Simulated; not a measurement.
**Band gap of HfNCl (layers cut from the bulk crystal) from density functionals to GW**

Wanted: a ladder of band gaps for HfNCl (layers cut from the bulk crystal), from density functionals to G0W0.

Method: density functionals, hybrids and G0W0, plane waves, PAW.

## Step 1: Set-up

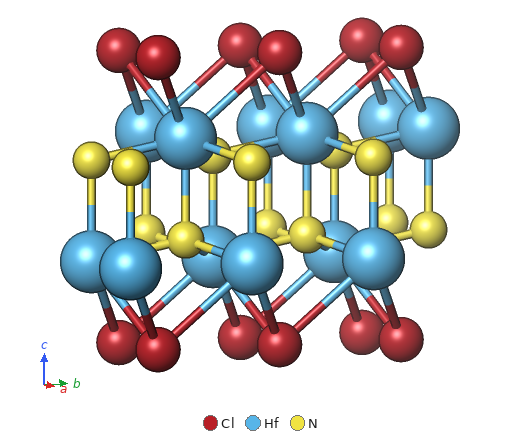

The cell as given, from the side, with the c axis up (chlorine red, hafnium blue, nitrogen yellow). 2×3×1 cells are drawn.

The cell holds 6 atoms: 2 Cl, 2 Hf and 2 N. Its edges and angles: a = 3.575 Å, b = 3.575 Å, c = 35.700 Å, α = 90.0°, β = 90.0°, γ = 120.0°. It derives from HfNCl. Vacuum lies along c.

The structure was relaxed with PBE-D3(BJ). At the settings of the band run the largest force is still 0.10 eV/Å. The runs that relaxed it are not among those shown. Spin-orbit coupling is left out unless a step names it. The Coulomb interaction is cut off across the vacuum.

The logs state that the PAW files were generated under PBE.

## Step 2: PBE on the 6×6×1 mesh

Levels along a band path and on the mesh show where this functional puts the band edges.

This step: DFT, PBE, plane waves, PAW; PAW set soft_1.

input.yaml reads:

```yaml
crystal:
  lattice:
    - [3.5745666342, 0.0, 0.0]
    - [-1.7872833171, 3.0956655128, 0.0]
    - [0.0, 0.0, 35.7]
  atoms:
    - { symbol: Cl, position: [0.6085988833, 0.3914011167, 0.4126051116] }
    - { symbol: Hf, position: [0.9419322167, 0.0580677833, 0.4633982481] }
    - { symbol: "N", position: [0.27526555, 0.72473445, 0.4759285467] }
    - { symbol: "N", position: [0.9419322167, 0.0580677833, 0.5240714533] }
    - { symbol: Hf, position: [0.27526555, 0.72473445, 0.5366017519] }
    - { symbol: Cl, position: [0.6085988833, 0.3914011167, 0.5873948884] }
  periodic: [true, true, false]
kpoints:
  mp_grid: { grid: [6, 6, 1] }
  band_path:
    path:
      - [0, 0, 0]
      - [0.5, 0, 0]
      - [0.3333333333333, 0.3333333333333, 0]
      - [0, 0, 0]
    npoints: 10
hamiltonian:
  xc: pbe
  pseudopotentials: { kind: paw, paw: { folder: soft_1 } }
scf:
  occupations: { method: fermi_dirac, width: 0.02 }
  n_extra_bands: 6
output:
  eigenvalues: true
  forces: true
  stress: true
  write_density: true
  write_potential: true
  elf: true
  volumetric_format: npy
```

Launch:

```console
> dft run input.yaml --threads 4 --pin off --max-ram 17510MiB --backend cpu --events-out ev --progress --plain --runs-dir out
```

Numbers of over 12 decimals in the logs are rounded to 6 here.

Log:

```text
scf.n_extra_bands = 6 over 38 filled bands (N_el = 76.0): the run solves 44 bands
Engine: dft, aarch64-unknown-linux-gnu
Pseudopotentials: kind: paw
Pseudopotential: Cl, paw, valence charge 7, recommended cutoff 420 eV (normal), soft_1/Cl.paw
Pseudopotential: Hf, paw, valence charge 26, recommended cutoff 420 eV (normal), soft_1/Hf.paw
Pseudopotential: N, paw, valence charge 5, recommended cutoff 420 eV (normal), soft_1/N.paw
Functional definition: PBE
  parameter kappa = 0.804
  parameter beta = 0.066725
  exchange = pbe_x(kappa = kappa, mu = beta*pi^2/3)
  correlation = pbe_c(beta = beta)
Crystal: 6 atoms, lattice volume = 395.044 Å³
Basis set: ecut = 420 eV, 7613 PW (Γ), exchange–correlation on 48×48×480 points (8 copies of the dense FFT grid, shifted against one another)
Bands: 44, of which v1, the nominal top of the filled ones, is band 38 counted from 1 (37 counted from 0)
Symmetry: 12 space group operations
Space group: P-3m1 (ITA 164), of the structure as read, at distance tolerance 7.3e-5 Å
k-points: 7 of 36
Non-local potential: Cl, projectors of the file, l = 0: 2, l = 1: 2, l = 2: 1
Non-local potential: Hf, projectors of the file, l = 0: 3, l = 1: 2, l = 2: 2, l = 3: 3
Non-local potential: N, projectors of the file, l = 0: 2, l = 1: 2, l = 2: 1
PAW form: soft (Blöchl's): semilocal exchange-correlation on the pseudo side does not see the compensation charge
PAW one-centre angular grid: Cl, 110 points (default); XC on 64 Gauss nodes
PAW one-centre angular grid: Hf, 590 points (default); XC on 64 Gauss nodes
PAW one-centre angular grid: N, 110 points (default); XC on 64 Gauss nodes
Initial density: superposition of atomic densities (neutral atoms: chi_scale 0, normalization atom)
Initial wavefunctions: pseudopotential atomic-orbital guess
Functional: x = pbe(κ = 0.804, μ = 0.219515), c = pbe(β = 0.066725)
SCF iter   1: F=—  HF=-34389.671643 eV  |F-HF|=—  |Δ(HF+E_count)|=         —  Δρ=7.14e-2  dr2=2.79e1  ethr=3.10e-3  ⟨swp⟩=11.6  Hψ=1864  notcnv=0
preconditioner: auto → Resta (q_TF=auto, 2.073 Å⁻¹)  ε∞=2.0  [insulator: Δε(μ)=2.887 eV  Ē_g=16.246 eV  σ=0.020 eV  W_gap=1.00  n_scr=52 (ndim 8)  ℏωp=15.9 eV  f_vac=0.739  D(μ)=0.00/eV (n_scr^D=0)  ε∞_Penn≈2.0  vacuum switching on, ρ_ref=1.9e-2 e/Å³]
SCF iter   2: F=—  HF=-34383.575756 eV  |F-HF|=—  |Δ(HF+E_count)|=    6.10e0  Δρ=4.10e-2  dr2=5.81e0  ethr=3.10e-3  ⟨swp⟩=5.1  Hψ=945  notcnv=0  defer=12
SCF iter   3: F=—  HF=-34382.370285 eV  |F-HF|=—  |Δ(HF+E_count)|=    1.21e0  Δρ=1.14e-2  dr2=3.94e-1  ethr=3.10e-3  ⟨swp⟩=3.7  Hψ=802  notcnv=0  defer=11
SCF iter   4: F=—  HF=-34382.347832 eV  |F-HF|=—  |Δ(HF+E_count)|=   2.25e-2  Δρ=3.58e-3  dr2=9.80e-2  ethr=5.19e-4  ⟨swp⟩=3.7  Hψ=619  notcnv=0  defer=11
SCF iter   5: F=—  HF=-34382.336262 eV  |F-HF|=—  |Δ(HF+E_count)|=   1.16e-2  Δρ=1.29e-3  dr2=9.17e-3  ethr=1.29e-4  ⟨swp⟩=4.6  Hψ=686  notcnv=0  defer=11
SCF iter   6: F=—  HF=-34382.333347 eV  |F-HF|=—  |Δ(HF+E_count)|=   2.91e-3  Δρ=5.20e-4  dr2=1.33e-3  ethr=1.21e-5  ⟨swp⟩=3.4  Hψ=801  notcnv=0  defer=11
SCF iter   7: F=—  HF=-34382.333261 eV  |F-HF|=—  |Δ(HF+E_count)|=   8.60e-5  Δρ=3.04e-4  dr2=6.52e-4  ethr=1.75e-6  ⟨swp⟩=2.9  Hψ=687  notcnv=0  defer=11
SCF iter   8: F=—  HF=-34382.333135 eV  |F-HF|=—  |Δ(HF+E_count)|=   1.26e-4  Δρ=9.61e-5  dr2=5.18e-5  ethr=8.58e-7  ⟨swp⟩=2.9  Hψ=587  notcnv=0  defer=11
SCF iter   9: F=—  HF=-34382.333264 eV  |F-HF|=—  |Δ(HF+E_count)|=   1.29e-4  Δρ=1.57e-5  dr2=9.28e-7  ethr=6.82e-8  ⟨swp⟩=3.4  Hψ=733  notcnv=0  defer=11
SCF iter  10: F=-34382.333264 eV  HF=-34382.333264 eV  |F-HF|=1.31e-8  |Δ(HF+E_count)|=   9.58e-8  Δρ=5.08e-6  dr2=6.36e-8  ethr=1.32e-10  ⟨swp⟩=28.1  Hψ=4611  notcnv=0
SCF 1 converged in 10 iterations: F = -34382.333264 eV  dr2 = 6.36e-8
[...]
NSCF: frozen V_eff on 31 k-points
SCF converged after 10 iterations
Free energy (F): -34382.333264 eV
Harris-Foulkes:  -34382.333264 eV  (|F-HF|=1.31e-8)
Internal energy: -34382.333264 eV  (E = F + TS)
E sigma→0 (E₀):  -34382.333264 eV
Fermi energy:    -5.528271 eV
--- Per-component energies (eV) ---
  E_band       = -1586.220050
  E_kinetic    = 1377.309953
  E_local      = -338379.075381  (includes V_loc(G=0)·N_el)
  E_nonlocal   = 256.054080
  E_hartree    = 168111.032264
  E_xc         = -867.722890
  E_vxc        = -894.477880  (∫ρ·V_xc dr)
  E_paw        = -16971.247476  (= ΣΔE_a)
  E_vpaw       = -168.099283  (= ΣTr[D̂ρ^β])
  E_aug_tail   = 0.002032  (compensation charges beyond the density's cutoff)
  E_ewald      = 152091.314154
  E_smearing   = -0.000000  (= −TS)
  E_closure    = -0.000000  (closes the sum)
  Σ components = -34382.333264   (vs F -34382.333264, Δ=0.00e0)
--- Forces (eV/Å), atoms counted from 1 ---
  atom   1  Cl     0.00000000    -0.00000000    -0.09664519
  atom   2  Hf     0.00000000    -0.00000000    -0.07326777
  atom   3  N      0.00000000     0.00000000    -0.02404244
  atom   4  N     -0.00000000    -0.00000000     0.02404244
  atom   5  Hf     0.00000000     0.00000000     0.07326777
  atom   6  Cl    -0.00000000     0.00000000     0.09664519
  max |Σ_I F_I| component: 3.70e-17 eV/Å
--- 2D stress c σ (N/m, compression-positive) ---
        2.123264       0.000000       0.000000
        0.000000       2.123264       0.000000
        0.000000       0.000000       0.000000
  P = ½ c Tr σ = 2.1233 N/m
--- Band table (eV; the first three rows and the last of 7) ---
  k-point 0: bands = [... 34 lower, -7.9932, -7.9464, -7.9464, -6.7068, -3.1974, -3.1974, -2.7175, -2.0834, ... 2 higher]
  k-point 1: bands = [... 34 lower, -8.3624, -8.3298, -7.9856, -6.8453, -3.0339, -3.0186, -2.4751, -1.8679, ... 2 higher]
  k-point 2: bands = [... 34 lower, -8.6345, -8.1818, -7.8216, -7.2131, -2.6826, -2.6552, -2.0884, -1.4986, ... 2 higher]
  k-point 6: bands = [... 34 lower, -8.8953, -7.9924, -7.9924, -6.8753, -4.3360, -3.1445, -1.3778, -1.3778, ... 2 higher]
```

Wall time 5.5 s (4 threads of Arm Neoverse V2, shared host); peak memory 0.81 GiB; 21 s of CPU time.

This step gave:

```
filled bands                    : 38
gap                             : 2.369 eV
valence top at                  : k = (0.050, 0.000, 0.000)
conduction bottom at            : K
least direct gap                : 2.539 eV
cell height                     : 35.7 Å
thickness between outer atoms   : 6.240 Å
ionisation potential (top face) : 6.705 eV
electron affinity (top face)    : 4.336 eV
```

Over mesh and path the gap is 2.369 eV, from k = (0.050, 0.000, 0.000) to k = (0.333, 0.333, 0.000). The least direct gap found is 2.539 eV, at k = (0.333, 0.333, 0.000).

## Step 3: PBE+SOC on the 9×9×1 mesh

This run has two-component orbitals with spin-orbit coupling.

This step: DFT, PBE with spin-orbit coupling, plane waves, PAW; PAW set soft_1.

input.yaml, as its differences from that of step 2:

```diff
@@ -14,3 +14,3 @@
 kpoints:
-  mp_grid: { grid: [6, 6, 1] }
+  mp_grid: { grid: [9, 9, 1] }
   band_path:
@@ -24,6 +24,9 @@
   xc: pbe
-  pseudopotentials: { kind: paw, paw: { folder: soft_1 } }
+  pseudopotentials: { kind: paw_fr, paw: { folder: soft_1 } }
 scf:
-  occupations: { method: fermi_dirac, width: 0.02 }
-  n_extra_bands: 6
+  occupations: { method: fixed }
+  n_extra_bands: 12
+magnetization:
+  noncollinear: true
+  spin_orbit: true
 output:
@@ -32,5 +35 @@
   stress: true
-  write_density: true
-  write_potential: true
-  elf: true
-  volumetric_format: npy
```

Log:

```text
[...]
non-collinear run that drives no moment, with spin-orbit: no starting moment large enough to seed its density (crystal.atoms[].spin), no starting occupations that ask for one, no magnetisation constraint and no magnetic field, so the semilocal B_xc is pinned to zero
Crystal: 6 atoms, lattice volume = 395.044 Å³
Basis set: ecut = 420 eV, 7613 PW (Γ), exchange–correlation on 48×48×480 points (8 copies of the dense FFT grid, shifted against one another)
Bands: 88, of which v1, the nominal top of the filled ones, is band 76 counted from 1 (75 counted from 0)
Symmetry: 12 space group operations + 12 with time reversal
[...]
k-points: 12 of 81
Projection manifold: j_resolved (fully-relativistic pseudo-atomic orbitals)
[...]
atom   2  Hf     0.00000000    -0.00000000    -0.05326184
  atom   3  N     -0.00000000     0.00000000    -0.02967585
  atom   4  N      0.00000000    -0.00000000     0.02967585
  atom   5  Hf     0.00000000     0.00000000     0.05326184
  atom   6  Cl     0.00000000     0.00000000     0.09142043
  max |Σ_I F_I| component: 2.78e-17 eV/Å
--- 2D stress c σ (N/m, compression-positive) ---
        1.911891       0.000000       0.000000
        0.000000       1.911891       0.000000
        0.000000       0.000000       0.000000
  P = ½ c Tr σ = 1.9119 N/m
--- Band table (eV; the first three rows and the last of 12) ---
  k-point 0: bands = [... 72 lower, -7.8781, -7.8781, -6.7017, -6.7017, -3.2502, -3.2502, -3.1451, -3.1451, ... 8 higher]
  k-point 1: bands = [... 72 lower, -7.9433, -7.9433, -6.7374, -6.7374, -3.1469, -3.1469, -3.0703, -3.0703, ... 8 higher]
  k-point 2: bands = [... 72 lower, -8.0025, -8.0025, -6.9863, -6.9863, -2.9264, -2.9264, -2.9110, -2.9110, ... 8 higher]
  k-point 11: bands = [... 72 lower, -7.9749, -7.9749, -6.8659, -6.8659, -4.3466, -4.3466, -3.1146, -3.1146, ... 8 higher]
[key lines of the parts left out:]
SCF converged after 10 iterations
Magnetization: |M| = 0.0000 μB,  M = (+0.0000, +0.0000, +0.0000) μB
Free energy (F): -34419.621802 eV
Fermi energy:    -6.701656 eV
```

Elapsed: 78 s, on 4 threads; peak memory 2.3 GiB; 5.1 min of CPU time.

Numbers from this step:

- filled bands: 76
- gap: 2.354 eV
- valence top at: k = (0.050, 0.000, 0.000)
- conduction bottom at: K
- least direct gap: 2.519 eV
- cell height: 35.7 Å
- thickness between outer atoms: 6.240 Å
- ionisation potential (top face): 6.700 eV
- electron affinity (top face): 4.347 eV

Over mesh and path the gap is 2.354 eV, from k = (0.050, 0.000, 0.000) to k = (0.333, 0.333, 0.000). The least direct gap found is 2.519 eV, at k = (0.333, 0.333, 0.000). PBE+SOC against PBE: 2.354 − 2.369 = −0.015 eV. The runs also differ in mesh (6×6×1 and 9×9×1), so how much of this comes from spin-orbit coupling alone is not known.

## Step 4: r2SCAN on the 9×9×1 mesh

r2SCAN is a meta-GGA: it depends on the kinetic-energy density as well as on the density and its gradient.

This step: DFT, r2SCAN, plane waves, PAW; PAW set soft_1.

input.yaml, as its differences from that of step 3:

```diff
@@ -17,16 +17,13 @@
     path:
-      - [0, 0, 0]
-      - [0.5, 0, 0]
-      - [0.3333333333333, 0.3333333333333, 0]
-      - [0, 0, 0]
-    npoints: 10
+      - [0.0, 0.0, 0.0]
+      - [0.5, 0.0, 0.0]
+      - [0.3333333333, 0.3333333333, 0.0]
+      - [0.05, 0.0, 0.0]
+    npoints: 1
 hamiltonian:
-  xc: pbe
-  pseudopotentials: { kind: paw_fr, paw: { folder: soft_1 } }
+  xc: r2scan
+  pseudopotentials: { kind: paw, paw: { folder: soft_1 } }
 scf:
   occupations: { method: fixed }
-  n_extra_bands: 12
-magnetization:
-  noncollinear: true
-  spin_orbit: true
+  n_extra_bands: 6
 output:
@@ -35 +32,5 @@
   stress: true
+  write_density: true
+  write_potential: true
+  elf: true
+  volumetric_format: npy
```

Log:

```text
[...]
Crystal: 6 atoms, lattice volume = 395.044 Å³
Basis set: ecut = 500 eV, 10151 PW (Γ), exchange–correlation on 108×108×1080 points (64 copies of the dense FFT grid, shifted against one another)
Bands: 44, of which v1, the nominal top of the filled ones, is band 38 counted from 1 (37 counted from 0)
Symmetry: 12 space group operations
[...]
k-points: 12 of 81
[...]
k-point 0: bands = [... 34 lower, -8.3828, -8.3472, -8.3472, -6.9710, -3.0814, -3.0814, -2.5966, -1.9616, ... 2 higher]
  k-point 1: bands = [... 34 lower, -8.6170, -8.5708, -8.3435, -7.0228, -2.9980, -2.9880, -2.5290, -1.8559, ... 2 higher]
  k-point 2: bands = [... 34 lower, -8.8854, -8.6931, -8.3892, -7.2874, -2.8044, -2.7954, -2.1559, -1.6142, ... 2 higher]
  k-point 11: bands = [... 34 lower, -9.2788, -8.3483, -8.3483, -7.2033, -4.3133, -3.0657, -1.2334, -1.2334, ... 2 higher]
[key lines of the parts left out:]
SCF converged after 10 iterations
Free energy (F): -34416.983918 eV
Fermi energy:    -6.970979 eV
P = ½ c Tr σ = -0.1614 N/m
```

The job ended after 14 s (4 threads; peak memory 1.6 GiB).

This step gave:

* gap: 2.658 eV
* valence top at: Γ
* conduction bottom at: K
* least direct gap: 2.890 eV
* ionisation potential (top face): 6.971 eV
* electron affinity (top face): 4.313 eV

Over mesh and listed points the gap is 2.658 eV, from k = Γ to k = (0.333, 0.333, 0.000). The least direct gap found is 2.890 eV, at k = (0.333, 0.333, 0.000). r2SCAN against PBE: 2.658 − 2.369 = +0.289 eV. The runs also differ in mesh (6×6×1 and 9×9×1) and plane-wave cutoff (420 eV and 500 eV), and the valence top lies at another k point, so how much of this comes from the functional alone is not known. The program's warnings for this run: xc potential rough in thin density.

## Step 5: HSE06 on the 6×6×1 mesh

HSE06 mixes in a quarter of exact exchange at short range.

This step: DFT, HSE06, plane waves, PAW; PAW set soft_1.

input.yaml, as its differences from that of step 4:

```diff
@@ -14,3 +14,3 @@
 kpoints:
-  mp_grid: { grid: [9, 9, 1] }
+  mp_grid: { grid: [6, 6, 1] }
   band_path:
@@ -23,3 +23,3 @@
 hamiltonian:
-  xc: r2scan
+  xc: hse06
   pseudopotentials: { kind: paw, paw: { folder: soft_1 } }
@@ -28,9 +28,4 @@
   n_extra_bands: 6
+  convergence: { dr2_threshold: 1.0e-10 }
 output:
   eigenvalues: true
-  forces: true
-  stress: true
-  write_density: true
-  write_potential: true
-  elf: true
-  volumetric_format: npy
```

Log:

```text
[...]
davidson cushion auto → on  (no smearing: the cushion is to keep the highest requested band from converging to the state above it; pin scf.eigensolver.cushion to override)
Crystal: 6 atoms, lattice volume = 395.044 Å³
Basis set: ecut = 420 eV, 7613 PW (Γ)
Bands: 44, of which v1, the nominal top of the filled ones, is band 38 counted from 1 (37 counted from 0)
Symmetry: 12 space group operations
[...]
k-points: 7 of 36
[...]
k-point 0: bands = [... 34 lower, -8.9285, -8.8986, -8.8986, -7.4370, -2.7102, -2.7102, -2.4427, -1.4942, ... 2 higher]
  k-point 1: bands = [... 34 lower, -9.2987, -9.2889, -8.9215, -7.6108, -2.5887, -2.5340, -2.0270, -1.2586, ... 2 higher]
  k-point 2: bands = [... 34 lower, -9.5987, -9.1020, -8.7067, -8.0366, -2.2319, -2.1499, -1.5918, -0.8568, ... 2 higher]
  k-point 6: bands = [... 34 lower, -9.8980, -8.9084, -8.9084, -7.7026, -4.0591, -2.7177, -0.7911, -0.7911, ... 2 higher]
  the weakly bound empty levels are not read free of the cell's end (exact_exchange)
[key lines of the parts left out:]
Free energy (F): -34384.503743 eV
Fermi energy:    -7.437041 eV
```

Elapsed: 1.9 min, on 4 threads; peak memory 6.4 GiB.

Numbers from this step:

```
gap                             : 3.378 eV
valence top at                  : Γ
conduction bottom at            : K
least direct gap                : 3.644 eV
ionisation potential (top face) : 7.437 eV
electron affinity (top face)    : 4.059 eV
exact-exchange fraction         : 0.25
```

Over mesh and listed points the gap is 3.378 eV, from k = Γ to k = (0.333, 0.333, 0.000). The least direct gap found is 3.644 eV, at k = (0.333, 0.333, 0.000). HSE06 against PBE: 3.378 − 2.369 = +1.009 eV. Mesh, set of files and cutoff are the same, but the valence top lies at another k point, so this need not be the shift of one pair of states.

## Step 6: PBE0 on the 6×6×1 mesh

PBE0 mixes in a quarter of exact exchange at all distances.

This step: DFT, PBE0, plane waves, PAW; PAW set soft_1.

input.yaml, as its differences from that of step 5:

```diff
@@ -23,3 +23,3 @@
 hamiltonian:
-  xc: hse06
+  xc: pbe0
   pseudopotentials: { kind: paw, paw: { folder: soft_1 } }
@@ -28,4 +28,7 @@
   n_extra_bands: 6
-  convergence: { dr2_threshold: 1.0e-10 }
 output:
   eigenvalues: true
+  write_density: true
+  write_potential: true
+  elf: true
+  volumetric_format: npy
```

Log:

```text
[...]
Crystal: 6 atoms, lattice volume = 395.044 Å³
Basis set: ecut = 420 eV, 7613 PW (Γ)
Bands: 44, of which v1, the nominal top of the filled ones, is band 38 counted from 1 (37 counted from 0)
Symmetry: 12 space group operations
[...]
k-points: 7 of 36
[...]
SCF iter   8: F=-34382.337006 eV  HF=-34382.337145 eV  |F-HF|=1.39e-4  |Δ(HF+E_count)|=   2.24e-4  Δρ=1.53e-4  dr2=1.64e-4  ethr=1.62e-6  ⟨swp⟩=3.1  Hψ=711  notcnv=0
[...]
k-point 0: bands = [... 34 lower, -9.3187, -9.2885, -9.2885, -7.8115, -2.3455, -2.3455, -2.0992, -1.1185, ... 2 higher]
  k-point 1: bands = [... 34 lower, -9.6933, -9.6842, -9.3114, -7.9905, -2.2264, -2.1673, -1.6638, -0.8808, ... 2 higher]
  k-point 2: bands = [... 34 lower, -9.9979, -9.4950, -9.0968, -8.4227, -1.8647, -1.7798, -1.2205, -0.4768, ... 2 higher]
  k-point 6: bands = [... 34 lower, -10.2929, -9.3013, -9.3013, -8.0913, -3.7062, -2.3572, -0.4139, -0.4139, ... 2 higher]
  the weakly bound empty levels are not read free of the cell's end (exact_exchange)
[key lines of the parts left out:]
Free energy (F): -34380.442309 eV
Fermi energy:    -7.811456 eV
```

Run time: 2 min. Hardware: 4 threads; peak memory 6.3 GiB.

This step gave:

| Property | Result |
| --- | --- |
| gap | 4.105 eV |
| valence top at | Γ |
| conduction bottom at | K |
| least direct gap | 4.385 eV |
| ionisation potential (top face) | 7.811 eV |
| electron affinity (top face) | 3.706 eV |
| exact-exchange fraction | 0.25 |

Over mesh and listed points the gap is 4.105 eV, from k = Γ to k = (0.333, 0.333, 0.000). The least direct gap found is 4.385 eV, at k = (0.333, 0.333, 0.000). PBE0 against HSE06: 4.105 − 3.378 = +0.727 eV, with the same mesh, files and cutoff, and both edges at the same k points. The program's warnings for this run: xc potential rough in thin density.

(Part 1 of 2 ends here.)

[Paths, hosts, dates, memory and timing lines, banners, echoed tables and standing remarks are left out of the program output.]

[Logs are printed without paths, hosts, clocks, repeated set-up lines and the standing remarks that a program may print on its own settings, such as how far it seeks lower states.]

[Runs of the session that timed out or met a known fault of the program may be left out.]

[Cells called generated may have been cut or substituted from an entry of the Crystallography Open Database or the Materials Project.]

[Hosts, paths, dates, database ids (printed as entryN), source tags and the programs' standing remarks are cut or masked in the printed files.]
